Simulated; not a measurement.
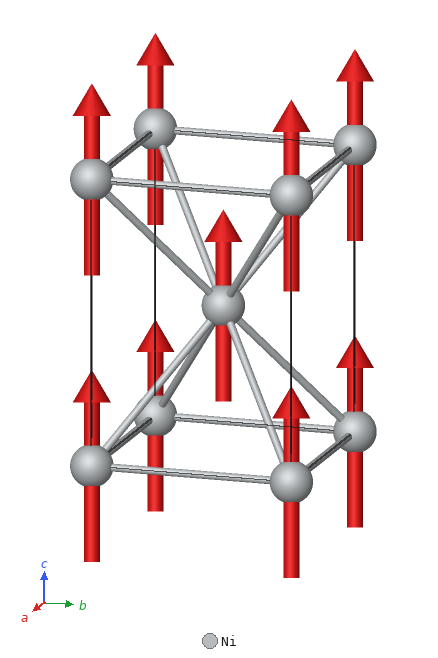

Ball-and-stick representation of a periodic structure, projected slightly off an axis. The simulation cell is outlined; an atom on or near a face, edge or corner is repeated at each equivalent position. Arrows are the site magnetic moments above 0.25 μB; longer means larger, and red and blue are up and down (without spin-orbit coupling the axis itself is arbitrary).

This is the state reached for Ni. The calculation used an electronic-structure code, DFT PBE, scalar-relativistic, plane waves, PAW, with E_cut = 420 eV, k-grid 14×14×12, Gaussian smearing of 0.1 eV, collinear spins.

Q: Characterise the magnetic order.

A: Ferromagnetic (within this cell). Site moments: 2 Ni +0.7 μB. The net spin moment of the whole cell is 1.3 μB.

The initial geometry was a structure as deposited in the Crystallography Open Database. Earlier steps of the study may have refined or changed the cell and positions. A calculation with the program used it as input.

Time and hardware: the PBE single point behind this (2 atoms in its input) took 5.8 s (wall time) on 4 threads of Arm Neoverse V2, with a peak memory of 0.5 GiB. The host was shared, so the time is rough. The program was a development build.
